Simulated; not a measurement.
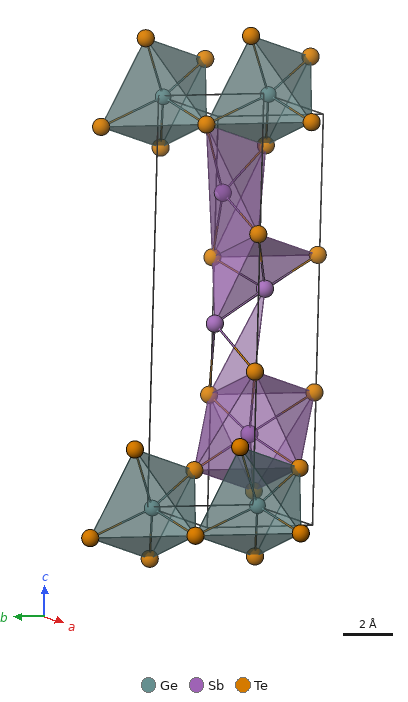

Fig. 1: The input geometry (polyhedral view of the cell of the calculation, set on other vectors, seen at an oblique angle; polyhedra are completed across the faces of the cell). An atom can appear more than once, as a periodic image.

## GeSb4Te4: single-point calculation

The run: single-point calculation of GeSb4Te4 (P1, 9 atoms in the cell). Method and program: DFT PBEsol, scalar-relativistic, plane waves, PAW, no spin polarisation.

The structure derives from a Materials Project entry. It belongs to a series of runs on one base structure; here: all atoms moved at random (sigma 0.3 A a component), cell strained at random (sigma 0.03). Figures and captions count atoms from 1; the log counts them from 0 in places.

### The input
```yaml
crystal:
  lattice:
    - [4.4754273266, -0.057431141, 0.1484428983]
    - [-2.2874504904, 3.7435159319, -0.055486253]
    - [0.5916934326, 0.0862313004, 17.2618385627]
  atoms:
    - { symbol: Ge, position: [0.0786718782, 0.0769423825, -0.0013871463] }
    - { symbol: Sb, position: [0.3387665466, 0.7376840227, 0.5394353427] }
    - { symbol: Sb, position: [0.5194339827, 0.2827353787, 0.4475033631] }
    - { symbol: Sb, position: [0.6918885576, 0.2451753105, 0.7905913605] }
    - { symbol: Sb, position: [0.3211753794, 0.7729009146, 0.2222939831] }
    - { symbol: Te, position: [0.3788132597, 0.5968291632, 0.8926619816] }
    - { symbol: Te, position: [0.7104858182, 0.3372105979, 0.0880536057] }
    - { symbol: Te, position: [-0.0273450634, -0.0266822561, 0.6780506541] }
    - { symbol: Te, position: [-0.011890359, -0.0227955139, 0.3427968556] }
basis:
  ecutwfc: 420
kpoints:
  mp_grid: { grid: [12, 12, 4] }
hamiltonian:
  xc: pbesol
scf:
  occupations: { method: gaussian, width: 0.15 }
output:
  forces: true
  stress: true
  eigenvalues: true
```

Run on 2 threads of Intel Xeon (Granite Rapids), 32 GiB of memory available, shared host.

Launch command:
```bash
dft run input.yaml --threads 2 --pin off --max-ram 5120MiB --backend cpu --events-out ev --progress --plain --runs-dir out
```

### Output
```
Engine: dft, x86_64-unknown-linux-gnu
Pseudopotentials: kind: paw
Pseudopotential: Ge, paw, valence charge 14, recommended cutoff 420 eV (normal), Ge.paw
Pseudopotential: Sb, paw, valence charge 15, recommended cutoff 420 eV (normal), Sb.paw
Pseudopotential: Te, paw, valence charge 16, recommended cutoff 420 eV (normal), Te.paw
Functional definition: PBEsol
  exchange = pbesol_x
  correlation = pbesol_c
Crystal: 9 atoms, lattice volume = 286.599 Å³
Basis set: ecut = 420 eV, 5611 PW (Γ), exchange–correlation on 60×60×240 points (8 copies of the dense FFT grid, shifted against one another)
Bands: 83, of which v1, the nominal top of the filled ones, is band 69 counted from 1 (68 counted from 0)
Symmetry: 1 space group operations
Space group: P1 (ITA 1), of the structure as read, at distance tolerance 6.6e-5 Å
k-points: 292 of 576 (time reversal used)
Non-local potential: Ge, projectors of the file, l = 0: 2, l = 1: 2, l = 2: 3, l = 3: 1
Non-local potential: Sb, projectors of the file, l = 0: 2, l = 1: 2, l = 2: 2, l = 3: 2
Non-local potential: Te, projectors of the file, l = 0: 2, l = 1: 2, l = 2: 2, l = 3: 2
PAW form: soft (Blöchl's): semilocal exchange-correlation on the pseudo side does not see the compensation charge
PAW frozen core: Ge, regenerated for the run's functional, and the local potential with it (the file was generated under x = pbe(κ = 0.804, μ = 0.2195149727645171), c = pbe(β = 0.06672455060314922))
PAW frozen core: Sb, regenerated for the run's functional, and the local potential with it (the file was generated under x = pbe(κ = 0.804, μ = 0.2195149727645171), c = pbe(β = 0.06672455060314922))
PAW frozen core: Te, regenerated for the run's functional, and the local potential with it (the file was generated under x = pbe(κ = 0.804, μ = 0.2195149727645171), c = pbe(β = 0.06672455060314922))
PAW one-centre angular grid: Ge, 590 points (default); XC on 64 Gauss nodes
PAW one-centre angular grid: Sb, 590 points (default); XC on 64 Gauss nodes
PAW one-centre angular grid: Te, 590 points (default); XC on 64 Gauss nodes
Initial density: superposition of atomic densities (neutral atoms: chi_scale 0, normalization atom), corrected by the library's trained network
Initial wavefunctions: pseudopotential atomic-orbital guess
Functional: x = pbesol(κ = 0.804, μ = 0.12345679012345678), c = pbesol(β = 0.046)
SCF iter   1: F=—  HF=-57490.274671 eV  |F-HF|=—  |Δ(HF+E_count)|=         —  Δρ=2.71e-3  dr2=9.61e-2  ethr=1.77e-3  ⟨swp⟩=7.4  Hψ=98476  notcnv=0
preconditioner: auto → LDOS  [metal: Δε(μ)=0.006 eV  Ē_g=8.068 eV  σ=0.150 eV  W_gap=0.02  n_scr=70 (ndim 8)  ℏωp=15.2 eV  f_vac=0.011  D(μ)=3.81/eV (n_scr^D=8)  β→1.0]
SCF iter   2: F=—  HF=-57490.264870 eV  |F-HF|=—  |Δ(HF+E_count)|=   9.80e-3  Δρ=1.28e-3  dr2=1.92e-2  ethr=6.96e-5  ⟨swp⟩=2.0  Hψ=36378  notcnv=0
preconditioner: auto → Kerker (q_TF=auto, 2.415 Å⁻¹)  [metal: Δε(μ)=0.001 eV  Ē_g=8.071 eV  σ=0.150 eV  W_gap=0.00  n_scr=70 (ndim 8)  ℏωp=15.2 eV  f_vac=0.008  D(μ)=3.81/eV (n_scr^D=8)  β→0.5]
SCF iter   3: F=—  HF=-57490.261902 eV  |F-HF|=—  |Δ(HF+E_count)|=   2.97e-3  Δρ=4.24e-4  dr2=1.07e-3  ethr=1.39e-5  ⟨swp⟩=2.0  Hψ=31345  notcnv=0
SCF iter   4: F=—  HF=-57490.261882 eV  |F-HF|=—  |Δ(HF+E_count)|=   2.06e-5  Δρ=1.53e-4  dr2=1.51e-4  ethr=7.74e-7  ⟨swp⟩=2.0  Hψ=31111  notcnv=0
SCF iter   5: F=—  HF=-57490.261841 eV  |F-HF|=—  |Δ(HF+E_count)|=   4.03e-5  Δρ=6.56e-5  dr2=3.58e-5  ethr=1.09e-7  ⟨swp⟩=2.0  Hψ=31086  notcnv=0
SCF iter   6: F=—  HF=-57490.261919 eV  |F-HF|=—  |Δ(HF+E_count)|=   7.77e-5  Δρ=2.71e-5  dr2=9.84e-6  ethr=2.59e-8  ⟨swp⟩=2.4  Hψ=35410  notcnv=0
SCF iter   7: F=—  HF=-57490.261918 eV  |F-HF|=—  |Δ(HF+E_count)|=   1.12e-6  Δρ=1.22e-5  dr2=1.99e-6  ethr=7.13e-9  ⟨swp⟩=2.4  Hψ=34843  notcnv=0
SCF iter   8: F=—  HF=-57490.261918 eV  |F-HF|=—  |Δ(HF+E_count)|=   4.73e-8  Δρ=5.00e-6  dr2=2.97e-7  ethr=1.44e-9  ⟨swp⟩=2.0  Hψ=26242  notcnv=0
SCF iter   9: F=-57490.261918 eV  HF=-57490.261918 eV  |F-HF|=9.20e-9  |Δ(HF+E_count)|=   1.14e-8  Δρ=1.80e-6  dr2=2.57e-8  ethr=7.25e-11  ⟨swp⟩=10.9  Hψ=105811  notcnv=0
SCF 1 converged in 9 iterations: F = -57490.261918 eV  dr2 = 2.57e-8
  greatest PAW one-centre occupation: 0.998 electrons in one spin orbital (limit 2), on the Ge atom at site 0 (counted from 0), in its partial waves of l = 2
```

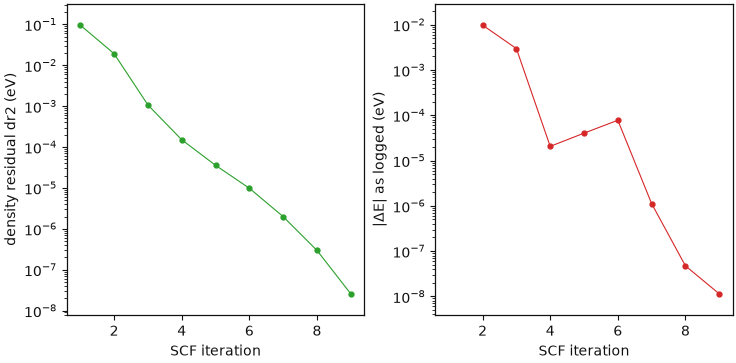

Fig. 2: Convergence of the self-consistent field: density residual dr2 and size of the energy change against the SCF iteration. The residual falls at every step.

```
SCF converged after 9 iterations
Free energy (F): -57490.261918 eV
Harris-Foulkes:  -57490.261918 eV  (|F-HF|=9.20e-9)
Internal energy: -57490.219013 eV  (E = F + TS)
E sigma→0 (E₀):  -57490.240465 eV
Entropy (-TS):   -0.042905 eV (-4.767 meV/atom)
Fermi energy:    8.725329 eV
--- Per-component energies (eV) ---
  E_band       = -1950.359493
  E_kinetic    = 1659.416288
  E_local      = -14340.109264  (includes V_loc(G=0)·N_el)
  E_nonlocal   = 638.579940
  E_hartree    = 7376.152784
  E_xc         = -1116.425206
  E_vxc        = -864.854159  (∫ρ·V_xc dr)
  E_paw        = -38308.420905  (= ΣΔE_a)
  E_vpaw       = -3795.692752  (= ΣTr[D̂ρ^β])
  E_aug_tail   = -0.000436  (compensation charges beyond the density's cutoff)
  E_ewald      = -13403.156840
  E_core_change = 3.744625  (= ΣΔE_core)
  E_smearing   = -0.042905  (= −TS)
  E_closure    = 0.000000  (closes the sum)
  Σ components = -57490.261918   (vs F -57490.261918, Δ=0.00e0)
--- Forces (eV/Å), atoms counted from 1 ---
  atom   1  Ge     0.07543590    -0.82916694     0.49979132
  atom   2  Sb     0.16331274    -1.86470343     1.69801102
  atom   3  Sb     0.59308294     1.75153957    -0.28269840
  atom   4  Sb    -0.31829980     0.68109230    -0.71139223
  atom   5  Sb     0.29760327    -0.32153535     0.05994712
  atom   6  Te    -0.46414484     0.68858006     0.06764291
  atom   7  Te    -0.31795118     0.06019082     0.44549666
  atom   8  Te     0.69201594    -0.50906311     0.00749375
  atom   9  Te    -0.72106508     0.34306541    -1.78431363
  max |Σ_I F_I| component: 2.15e-5 eV/Å
--- Stress (GPa, compression-positive) ---
       -2.176655      -0.818569      -1.982793
       -0.818569       0.869280      -1.747668
       -1.982793      -1.747668       0.636901
  P = ⅓ Tr σ = -0.2235 GPa (-2.235 kbar)
--- Band table (eV; the first three rows and the last of 292) ---
  k-point 0: bands = ["-28.6092", "-28.6007", "-28.5322", "-28.5093", "-28.4947", "-28.3051", "-28.3043", "-28.2828", "-28.2777", "-28.2675", "-28.2602", "-28.2596", "-28.2324", "-28.1835", "-28.1829", "-27.9436", "-27.9358", "-27.8880", "-27.8689", "-27.8599", "-20.6556", "-20.6468", "-20.6355", "-20.6271", "-20.6247", "-20.6224", "-20.6219", "-20.5929", "-20.5747", "-20.5688", "-20.5513", "-20.4331", "-20.4068", "-20.3960", "-20.3717", "-20.1937", "-20.1828", "-20.1664", "-20.1465", "-20.0838", "-16.1870", "-16.1767", "-16.1727", "-16.1706", "-16.1659", "-4.4063", "-4.2252", "-3.5280", "-2.7423", "-2.2921", "-0.2442", "0.2119", "2.3974", "2.4458", "5.8032", "5.9301", "6.1582", "6.2473", "6.4535", "6.5614", "7.0870", "7.1879", "7.2430", "7.5160", "7.6185", "7.7656", "8.2138", "8.5384", "8.6798", "8.9783", "9.0497", "9.1523", "9.4547", "9.7148", "9.9285", "10.2520", "10.4356", "10.5907", "11.4619", "11.7030", "11.9639", "13.1437", "13.3687"]
  k-point 1: bands = ["-28.6092", "-28.6007", "-28.5322", "-28.5093", "-28.4947", "-28.3051", "-28.3043", "-28.2828", "-28.2777", "-28.2675", "-28.2602", "-28.2596", "-28.2324", "-28.1835", "-28.1829", "-27.9436", "-27.9358", "-27.8880", "-27.8689", "-27.8599", "-20.6556", "-20.6468", "-20.6355", "-20.6271", "-20.6247", "-20.6224", "-20.6219", "-20.5929", "-20.5747", "-20.5688", "-20.5513", "-20.4331", "-20.4068", "-20.3960", "-20.3717", "-20.1937", "-20.1828", "-20.1664", "-20.1465", "-20.0838", "-16.1870", "-16.1767", "-16.1727", "-16.1706", "-16.1659", "-4.3942", "-4.2483", "-3.4817", "-2.8533", "-2.1853", "-0.4207", "0.4250", "2.0496", "2.7439", "5.7222", "5.9374", "6.1239", "6.3269", "6.4812", "6.5605", "7.0951", "7.1816", "7.2465", "7.4797", "7.6064", "7.7995", "8.2108", "8.4926", "8.7223", "8.9798", "9.0854", "9.1653", "9.4499", "9.6054", "9.9601", "10.2053", "10.4843", "10.6683", "11.4321", "11.6484", "12.0025", "13.1637", "13.3544"]
  k-point 2: bands = ["-28.6092", "-28.6007", "-28.5322", "-28.5093", "-28.4947", "-28.3051", "-28.3043", "-28.2828", "-28.2777", "-28.2675", "-28.2602", "-28.2596", "-28.2324", "-28.1835", "-28.1829", "-27.9436", "-27.9358", "-27.8880", "-27.8689", "-27.8599", "-20.6556", "-20.6468", "-20.6355", "-20.6271", "-20.6247", "-20.6224", "-20.6219", "-20.5929", "-20.5747", "-20.5688", "-20.5513", "-20.4331", "-20.4068", "-20.3960", "-20.3717", "-20.1937", "-20.1828", "-20.1664", "-20.1465", "-20.0838", "-16.1870", "-16.1767", "-16.1727", "-16.1706", "-16.1659", "-4.3777", "-4.2752", "-3.4263", "-2.9525", "-2.0971", "-0.5457", "0.5990", "1.8562", "2.8727", "5.6545", "5.9409", "6.1112", "6.3643", "6.5171", "6.5626", "7.1068", "7.1722", "7.2506", "7.4431", "7.5986", "7.8279", "8.2068", "8.4603", "8.7495", "8.9881", "9.1080", "9.2047", "9.4528", "9.4882", "9.9756", "10.1801", "10.4991", "10.7685", "11.3876", "11.6013", "12.0370", "13.1815", "13.3421"]
  k-point 291: bands = ["-28.6093", "-28.6003", "-28.5324", "-28.5090", "-28.4941", "-28.3048", "-28.3043", "-28.2826", "-28.2779", "-28.2674", "-28.2603", "-28.2586", "-28.2315", "-28.1833", "-28.1827", "-27.9439", "-27.9351", "-27.8877", "-27.8683", "-27.8599", "-20.6580", "-20.6443", "-20.6361", "-20.6277", "-20.6240", "-20.6214", "-20.6209", "-20.5927", "-20.5742", "-20.5676", "-20.5405", "-20.4325", "-20.3993", "-20.3807", "-20.3688", "-20.2012", "-20.1870", "-20.1768", "-20.1472", "-20.0941", "-16.1884", "-16.1774", "-16.1718", "-16.1690", "-16.1662", "-3.3426", "-3.0657", "-2.6400", "-2.0773", "-1.4206", "-0.8923", "-0.3391", "0.1626", "0.6117", "3.3946", "3.8884", "4.1940", "4.8065", "5.0921", "5.4659", "5.7346", "5.9236", "6.2660", "6.4090", "6.9476", "7.1880", "7.6370", "8.2027", "8.4157", "8.5591", "9.4175", "10.1588", "10.2164", "10.7998", "11.0284", "11.2604", "11.4345", "11.9509", "12.3127", "13.2273", "13.3636", "13.8549", "14.1055"]
```

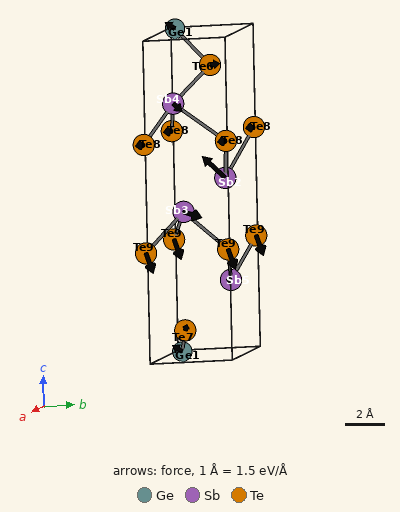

Fig. 3: Forces on the atoms as black arrows (ball-and-stick view of the cell of the calculation, seen slightly off an axis; atoms are numbered from 1 in the order of the input). The largest act on Sb2 (2.53 eV/Å); Te9 (1.95 eV/Å); Sb3 (1.87 eV/Å); Sb4 (1.04 eV/Å), among others. The geometry is not a stationary point of this energy.

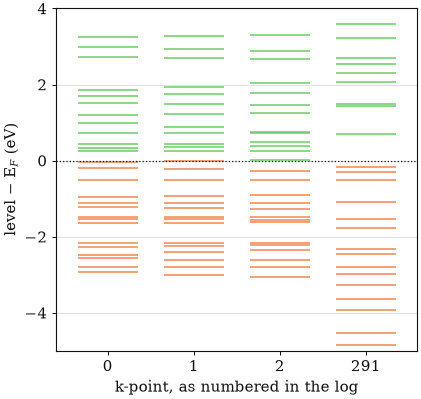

Fig. 4: Kohn–Sham levels near the Fermi level (dotted) at the few k-points that the log prints; levels within 0.02 eV of each other stand side by side. The system is metallic on the full mesh.

### Results in brief

- outcome: converged
- space group (tolerance 0.01 Å): P1 (1)
- electrons treated: 138
- free energy: −57490.2619 eV
- Fermi energy: 8.725 eV
- gap on the k-point mesh: none (metallic)
- pressure: −0.22 GPa
- largest force (length of the vector): 2.527 eV/Å
- wall time: 2.9 min (CPU time 5.8 min)
- peak memory: 4 GiB
